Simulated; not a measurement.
# Geometry relaxation of SiH$_{4}$O

- system: SiH$_{4}$O
- method: RKS PBE0-D4/def2-TZVP

Figures and captions count atoms from 1; the log counts them from 0 in places.

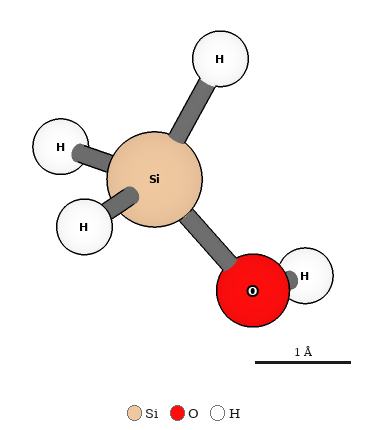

Fig. 1: The structure as given in the input (ball-and-stick view, seen at a tilt). Bond lengths as drawn: H–O 0.98 Å, H–Si 1.48 to 1.49 Å and O–Si 1.63 Å.

Summary:

```tsv
quantity	value
outcome	converged
total energy	−9986.2863 eV
mean-field energy	−9986.2333 eV
dispersion energy	−0.0530 eV
SCF solution under orbital rotations	stable
largest force (length of the vector) at the end	0.001 eV/Å
dipole moment	1.36 D
hardware	4 threads of Intel Xeon @ 2.90GHz, 163 GiB of memory available, shared host
wall time	4.8 s (CPU time 15 s)
peak memory	0.53 GiB
```

The input:
```yaml
crystal:
  periodic: [false, false, false]
  atoms:
    - {symbol: Si, position_ang: [-0.191158, -0.391203, 1.821302]}
    - {symbol: O, position_ang: [0.930505, -0.075061, 0.681211]}
    - {symbol: H, position_ang: [0.524765, -0.669261, 3.091423]}
    - {symbol: H, position_ang: [-1.125187, 0.753241, 2.041497]}
    - {symbol: H, position_ang: [-1.035943, -1.574803, 1.479331]}
    - {symbol: H, position_ang: [0.624950, 0.099119, -0.238273]}
basis:
  gaussian: {orbitals: def2-TZVP}
hamiltonian: {xc: pbe0, dispersion: d4}
relax: {f_tol: 0.005, max_steps: 200}
```

Launch command:
```bash
dft run in.yaml --threads 4 --pin off --events-out ev --progress --plain --max-ram 9574MiB
```

The program's output:
```
Functional definition: PBE0
  name "PBE0"
  cite "Adamo & Barone, J. Chem. Phys. 110, 6158 (1999) doi:10.1063/1.478522"
  cite "Perdew, Burke & Ernzerhof, Phys. Rev. Lett. 77, 3865 (1996) doi:10.1103/PhysRevLett.77.3865"
  parent pbe
  parameter a = 0.25
  parameter kappa = 0.804
  parameter beta = 0.06672455060314922
  exchange = (1 - a)*pbe_x(kappa = kappa, mu = beta*pi^2/3) + a*exact_x
  correlation = pbe_c(beta = beta)
595 factors; their error is unknown
mean field evaluation 1: about -9982.2517 eV, gradient 5.0e1 eV
mean field evaluation 2: about -9974.7993 eV, gradient 8.1e1 eV
mean field evaluation 4: about -9986.1648 eV, gradient 1.1e0 eV
mean field evaluation 8: about -9986.2057 eV, gradient 1.7e-1 eV
mean field -9986.20568512 eV, -366.9862900347 hartree, gradient 3.9e-5 eV, S^2 0.000000; 0 other end points of the search recorded, 0 dependent functions left out
the calculation of the forces begins
reference -9986.20571049 eV, -366.9862909671 hartree; 13, 13 occupied and 79, 79 virtual orbitals, 595 factors
relax step   1: F+E_penalty+E_count = -9986.25878733 eV  Δ(F+E_penalty+E_count) = +0.000e0 eV  max|allowed force component| = 1.564e0 eV/Å  Δτ_max = 0.0000 Å  (23 SCF iters, accepted)
these checks for a lower state are left out or cut short: starts, cluster_reference, orbital_swaps, neighbouring_geometries, increment
595 factors; their error is unknown
mean field evaluation 16: about -9986.1881 eV, gradient 1.5e0 eV
mean field -9986.23009646 eV, -366.9871871349 hartree, gradient 8.1e-6 eV, S^2 0.000000; 0 other end points of the search recorded, 0 dependent functions left out
the calculation of the forces begins
reference -9986.23012178 eV, -366.9871880654 hartree; 13, 13 occupied and 79, 79 virtual orbitals, 595 factors
relax step   2: F+E_penalty+E_count = -9986.28315391 eV  Δ(F+E_penalty+E_count) = -2.437e-2 eV  max|allowed force component| = 5.381e-1 eV/Å  Δτ_max = 0.0223 Å  (28 SCF iters, accepted)
these checks for a lower state are left out or cut short: starts, cluster_reference, orbital_swaps, neighbouring_geometries, increment
595 factors; their error is unknown
mean field -9986.23311661 eV, -366.9872981235 hartree, gradient 8.3e-6 eV, S^2 0.000000; 0 other end points of the search recorded, 0 dependent functions left out
the calculation of the forces begins
reference -9986.23314197 eV, -366.9872990553 hartree; 13, 13 occupied and 79, 79 virtual orbitals, 595 factors
relax step   3: F+E_penalty+E_count = -9986.28612408 eV  Δ(F+E_penalty+E_count) = -2.970e-3 eV  max|allowed force component| = 6.443e-2 eV/Å  Δτ_max = 0.0048 Å  (28 SCF iters, accepted)
these checks for a lower state are left out or cut short: starts, cluster_reference, orbital_swaps, neighbouring_geometries, increment
595 factors; their error is unknown
mean field evaluation 32: about -9986.2332 eV, gradient 1.8e-1 eV
mean field -9986.23323182 eV, -366.9873023575 hartree, gradient 8.3e-6 eV, S^2 0.000000; 0 other end points of the search recorded, 0 dependent functions left out
the calculation of the forces begins
reference -9986.23325720 eV, -366.9873032901 hartree; 13, 13 occupied and 79, 79 virtual orbitals, 595 factors
relax step   4: F+E_penalty+E_count = -9986.28623081 eV  Δ(F+E_penalty+E_count) = -1.067e-4 eV  max|allowed force component| = 1.581e-2 eV/Å  Δτ_max = 0.0022 Å  (29 SCF iters, accepted)
these checks for a lower state are left out or cut short: starts, cluster_reference, orbital_swaps, neighbouring_geometries, increment
595 factors; their error is unknown
mean field -9986.23327736 eV, -366.9873040310 hartree, gradient 8.4e-6 eV, S^2 0.000000; 0 other end points of the search recorded, 0 dependent functions left out
the calculation of the forces begins
reference -9986.23330274 eV, -366.9873049638 hartree; 13, 13 occupied and 79, 79 virtual orbitals, 595 factors
relax step   5: F+E_penalty+E_count = -9986.28627598 eV  Δ(F+E_penalty+E_count) = -4.517e-5 eV  max|allowed force component| = 7.995e-3 eV/Å  Δτ_max = 0.0084 Å  (27 SCF iters, accepted)
these checks for a lower state are left out or cut short: starts, cluster_reference, orbital_swaps, neighbouring_geometries, increment
595 factors; their error is unknown
mean field -9986.23328775 eV, -366.9873044126 hartree, gradient 8.4e-6 eV, S^2 0.000000; 0 other end points of the search recorded, 0 dependent functions left out
the calculation of the forces begins
reference -9986.23331313 eV, -366.9873053454 hartree; 13, 13 occupied and 79, 79 virtual orbitals, 595 factors
relax step   6: F+E_penalty+E_count = -9986.28628671 eV  Δ(F+E_penalty+E_count) = -1.074e-5 eV  max|allowed force component| = 7.238e-4 eV/Å  Δτ_max = 0.0032 Å  (28 SCF iters, accepted)
595 factors; their error is unknown
mean field evaluation 64: about -9986.2333 eV, gradient 2.5e-3 eV
```

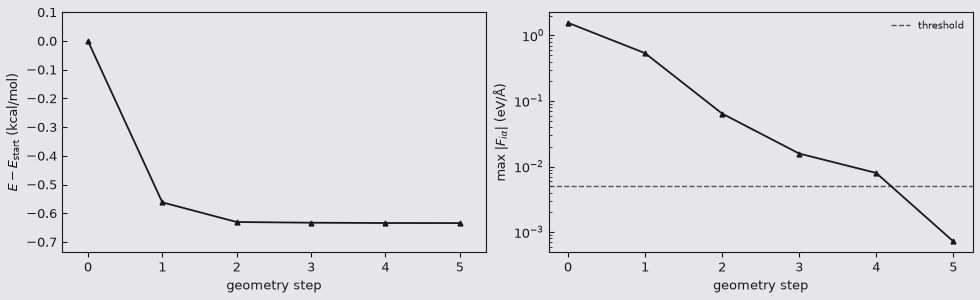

Fig. 2: Progress of the relaxation, step by step (the first geometry is step 0 here and step 1 in the log).

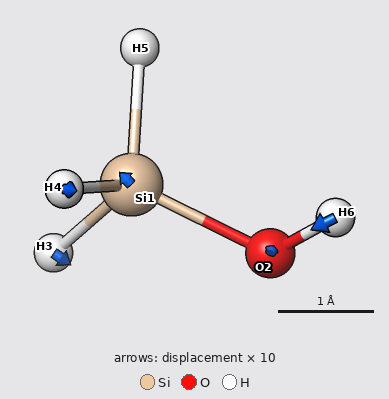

Fig. 3: The starting structure with the displacements as blue arrows, magnified 10 times (ball-and-stick view, seen at a tilt). The two geometries are laid on each other by the best rigid fit. The energy falls by 0.63 kcal/mol in 5 geometry steps. Largest force component: 1.6 eV/Å at the start, 0.00072 eV/Å at the end. The atom that moves furthest after the best rigid fit is H6 (0.030 Å). Largest moves by element: H 0.030 Å, Si 0.019 Å, O 0.011 Å. Among the contacts that change: O2–H6 0.984 → 0.958 Å, Si1–O2 1.630 → 1.648 Å, Si1–H4 1.494 → 1.489 Å. (Atoms are counted from 1 in the order of the input.)

```
mean field -9986.23328775 eV, -366.9873044126 hartree, gradient 4.4e-5 eV, S^2 0.000000; 1 other end points of the search recorded, 0 dependent functions left out
the calculation of the forces begins
reference -9986.23331313 eV, -366.9873053454 hartree; 13, 13 occupied and 79, 79 virtual orbitals, 595 factors
Total energy: -9986.28631210 eV, -366.9892530215 hartree
Atom 0 at    -0.207451    -0.397264     1.829347 Å, force     0.000203    -0.000004    -0.000724 eV/Å
Atom 1 at     0.928670    -0.085561     0.677205 Å, force     0.000259    -0.000123    -0.000205 eV/Å
Atom 2 at     0.542439    -0.663399     3.077799 Å, force    -0.000048     0.000160    -0.000237 eV/Å
Atom 3 at    -1.122682     0.760572     2.026142 Å, force    -0.000235     0.000043     0.000277 eV/Å
Atom 4 at    -1.037861    -1.581472     1.475734 Å, force    -0.000364    -0.000282     0.000438 eV/Å
Atom 5 at     0.624818     0.109156    -0.209735 Å, force     0.000185     0.000206     0.000451 eV/Å
Dipole moment:    -0.184066     0.041786    -0.209933 e Å
```

Trajectory as extended XYZ (Å, eV, eV/Å), 6 frames, from step=1 to step=6:
```
6
Properties=species:S:1:pos:R:3:forces:R:3 step=1 energy=-9986.25879
Si   -0.1912   -0.3912    1.8213   -0.5981  -0.1510   0.5120
O     0.9305   -0.0751    0.6812   -0.0206   0.3251  -1.5637
H     0.5248   -0.6693    3.0914    0.0694   0.0283  -0.1005
H    -1.1252    0.7532    2.0415    0.0780  -0.0085  -0.0587
H    -1.0359   -1.5748    1.4793    0.0771   0.0417  -0.0442
H     0.6250    0.0991   -0.2383    0.3942  -0.2355   1.2552
6
Properties=species:S:1:pos:R:3:forces:R:3 step=2 energy=-9986.28315
Si   -0.2033   -0.3935    1.8262   -0.2740  -0.0782   0.2791
O     0.9244   -0.0773    0.6830    0.1339   0.1203  -0.5381
H     0.5396   -0.6655    3.0797    0.0025   0.0082  -0.0321
H    -1.1232    0.7614    2.0337    0.0176  -0.0208  -0.0143
H    -1.0342   -1.5793    1.4701    0.0162   0.0259  -0.0004
H     0.6246    0.0963   -0.2162    0.1038  -0.0554   0.3057
6
Properties=species:S:1:pos:R:3:forces:R:3 step=3 energy=-9986.28612
Si   -0.2066   -0.3948    1.8294   -0.0546  -0.0117   0.0361
O     0.9264   -0.0777    0.6786    0.0644  -0.0033   0.0201
H     0.5431   -0.6647    3.0775    0.0008   0.0026  -0.0075
H    -1.1255    0.7594    2.0322    0.0070   0.0016  -0.0003
H    -1.0373   -1.5780    1.4716    0.0068  -0.0015   0.0009
H     0.6278    0.0978   -0.2129   -0.0243   0.0123  -0.0493
6
Properties=species:S:1:pos:R:3:forces:R:3 step=4 energy=-9986.28623
Si   -0.2083   -0.3953    1.8296   -0.0042  -0.0012   0.0018
O     0.9270   -0.0787    0.6785    0.0158  -0.0025   0.0045
H     0.5425   -0.6643    3.0769    0.0010   0.0004   0.0000
H    -1.1246    0.7607    2.0325   -0.0008  -0.0021  -0.0033
H    -1.0368   -1.5799    1.4725   -0.0008   0.0027  -0.0002
H     0.6281    0.0995   -0.2134   -0.0111   0.0027  -0.0028
6
Properties=species:S:1:pos:R:3:forces:R:3 step=5 energy=-9986.28628
Si   -0.2074   -0.3966    1.8291    0.0035  -0.0019   0.0080
O     0.9294   -0.0836    0.6778   -0.0065  -0.0009  -0.0003
H     0.5423   -0.6637    3.0775   -0.0003   0.0001   0.0003
H    -1.1231    0.7605    2.0276   -0.0002   0.0014  -0.0020
H    -1.0374   -1.5807    1.4744   -0.0004  -0.0008  -0.0016
H     0.6241    0.1060   -0.2098    0.0039   0.0022  -0.0044
6
Properties=species:S:1:pos:R:3:forces:R:3 step=6 energy=-9986.28629
Si   -0.2075   -0.3973    1.8293    0.0002   0.0000  -0.0007
O     0.9287   -0.0856    0.6772    0.0003  -0.0001  -0.0002
H     0.5424   -0.6634    3.0778    0.0000   0.0002  -0.0002
H    -1.1227    0.7606    2.0261   -0.0002   0.0000   0.0003
H    -1.0379   -1.5815    1.4757   -0.0004  -0.0003   0.0004
H     0.6248    0.1092   -0.2097    0.0002   0.0002   0.0004
```

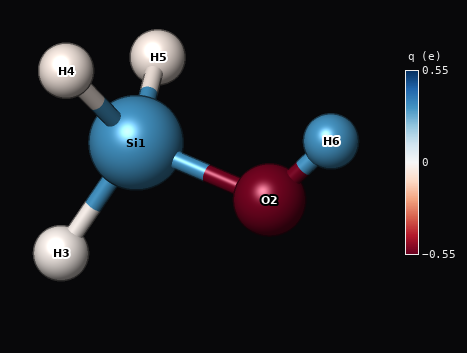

Fig. 4: Mulliken charges, as the colour of each atom (ball-and-stick view, seen at a tilt; atoms are numbered from 1 in the order of the input; Mulliken charges depend strongly on the basis). By element: Si +0.33, O −0.53 and H −0.05 to +0.32 e.
